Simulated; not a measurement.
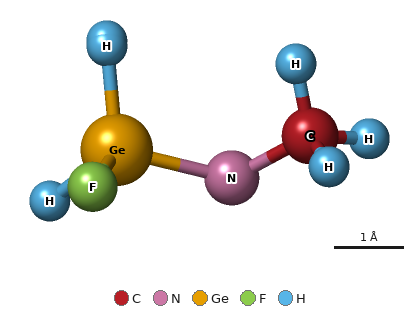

**Figure 1.** The structure as given in the input (ball-and-stick view, seen at a tilt). Sticks mark near contacts. Bond lengths as drawn: C–H 1.09 to 1.10 Å, C–N 1.45 Å, F–Ge 1.75 Å, Ge–H 1.53 to 1.61 Å, Ge–N 1.81 Å and H–H 0.09 Å.

# Single-point calculation of CH6FGeN

System: CH6FGeN.
Method: RKS PBE-d3bjatm/cc-pVDZ.

Some settings of this run were made unusual or wrong on purpose. The geometry comes from this level: PBE0-D4/def2-TZVP.

Input file:
```yaml
crystal:
  periodic: [false, false, false]
  atoms:
    - {symbol: C, position_ang: [0.116930, 1.056352, -0.944636]}
    - {symbol: N, position_ang: [-0.614613, 0.348315, 0.088170]}
    - {symbol: Ge, position_ang: [0.124600, -1.008728, 1.021903]}
    - {symbol: F, position_ang: [0.423860, -2.404608, 0.002987]}
    - {symbol: H, position_ang: [0.128827, 0.539846, -1.911904]}
    - {symbol: H, position_ang: [-0.304275, 2.054616, -1.094440]}
    - {symbol: H, position_ang: [1.155227, 1.190670, -0.630877]}
    - {symbol: H, position_ang: [1.563386, -0.532751, 1.557504]}
    - {symbol: H, position_ang: [1.513386, -0.582751, 1.507504]}
    - {symbol: H, position_ang: [-0.865086, -1.489910, 2.086193]}
basis:
  gaussian: {orbitals: cc-pVDZ}
hamiltonian: {xc: {name: PBE}, dispersion: d3bjatm}
```

Hardware: 4 threads of Arm Neoverse V1, 23 GiB of memory available, shared host.

Command:
```bash
dft run in.yaml --threads 4 --pin off --events-out ev --progress --plain --max-ram 10444MiB
```

The program's output:
```
Functional definition: PBE
  name "PBE"
  cite "Perdew, Burke & Ernzerhof, Phys. Rev. Lett. 77, 3865 (1996) doi:10.1103/PhysRevLett.77.3865"
  parent pbe
  parameter kappa = 0.804
  parameter beta = 0.06672455060314922
  exchange = pbe_x(kappa = kappa, mu = beta*pi^2/3)
  correlation = pbe_c(beta = beta)
1237 factors; their error is unknown
mean field evaluation 1: about -61700.0421 eV, gradient 7.9e1 eV
mean field evaluation 2: about -61555.8348 eV, gradient 1.9e2 eV
mean field evaluation 4: about -61713.2797 eV, gradient 3.1e1 eV
mean field evaluation 8: about -61715.0489 eV, gradient 4.1e-1 eV
mean field evaluation 16: about -61714.9265 eV, gradient 4.5e-4 eV
mean field -61714.92648867 eV, -2267.9817165791 hartree, gradient 1.5e-5 eV, S^2 0.000000; 0 other end points of the search recorded, 0 dependent functions left out
reference -61714.92652303 eV, -2267.9817178418 hartree; 30, 30 occupied and 69, 69 virtual orbitals, 1237 factors
Total energy: -61715.09990301 eV, -2267.9880894384 hartree
```

What the run reported:

| quantity | value |
| --- | --- |
| outcome | converged |
| total energy | −61715.0999 eV |
| mean-field energy | −61714.9265 eV |
| dispersion energy | −0.1734 eV |
| SCF solution under orbital rotations | stable |
| wall time | 0.95 s (CPU time 3.4 s) |
| peak memory | 0.42 GiB |

The input was spoiled on purpose: two atoms are placed far too close. The run converged all the same; its numbers are those of the faulty input and shouldn't be used.
